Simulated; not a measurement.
# BaC₂: electron bands by LDA, PBEsol and r²SCAN

BaC₂ in the trigonal space group R3̄m, a = 5.083 Å and c = 7.362 Å. The same cell and path were run with LDA, PBEsol and r²SCAN. Each set has its zero at its own valence-band top.

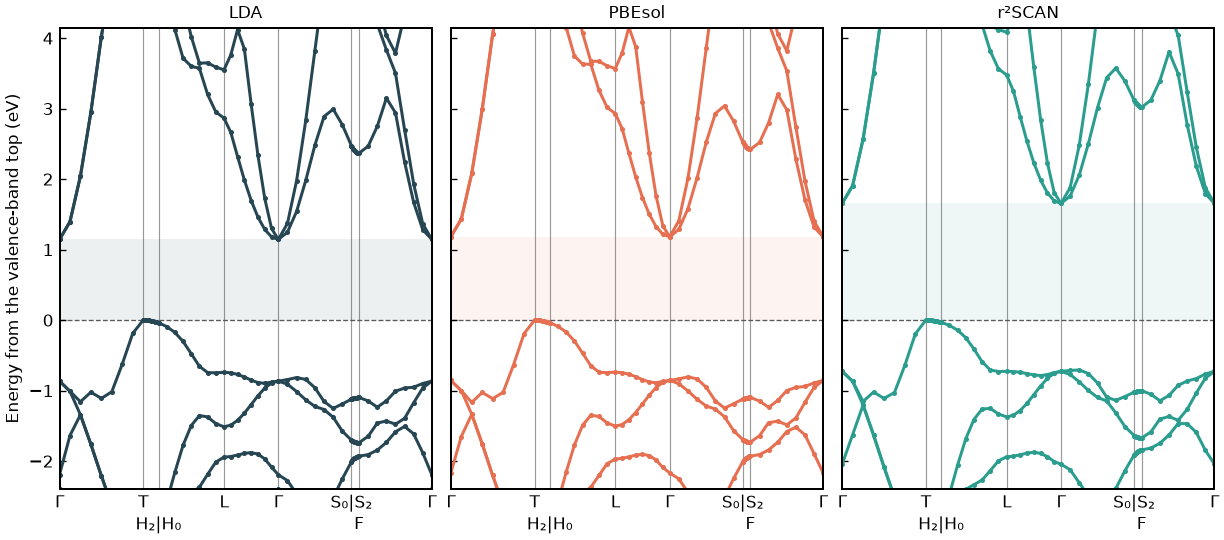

| functional | gap on the path (eV) | smallest vertical gap (eV) | valence top | conduction bottom |
| --- | --- | --- | --- | --- |
| LDA | 1.14 | 2.01 | T | Γ |
| PBEsol | 1.18 | 2.04 | T | Γ |
| r²SCAN | 1.66 | 2.38 | T | Γ |

r²SCAN gives the widest gap on this path, 1.66 eV, and LDA the narrowest, 1.14 eV: 0.52 eV apart. Both band edges stay at the same points. The run leaves out spin–orbit coupling, which splits some of these bands by up to a few tenths of an eV. The run says nothing on whether this crystal structure is the stable one.

Values given without a source come from calculations.

Measured cost of the runs behind these results (BaC2, 3 atoms, k-mesh 9×9×9), all on 2 threads of Arm Neoverse V2, shared host:

| run | level | cutoff | dense mesh | wall time |
| --- | --- | --- | --- | --- |
| cell relaxation | PBEsol | 420 eV | – | 7.7 s |
| SCF, dense-mesh levels and bands, from a saved state | PBEsol | 420 eV | 18×18×18 | 11 s |
| SCF | r2SCAN | 500 eV | – | 5.9 s |
| SCF, dense-mesh levels and bands, from a saved state | r2SCAN | 500 eV | 18×18×18 | 22 s |
| SCF | LDA | 420 eV | – | 2.3 s |
| SCF, dense-mesh levels and bands, from a saved state | LDA | 420 eV | 18×18×18 | 11 s |
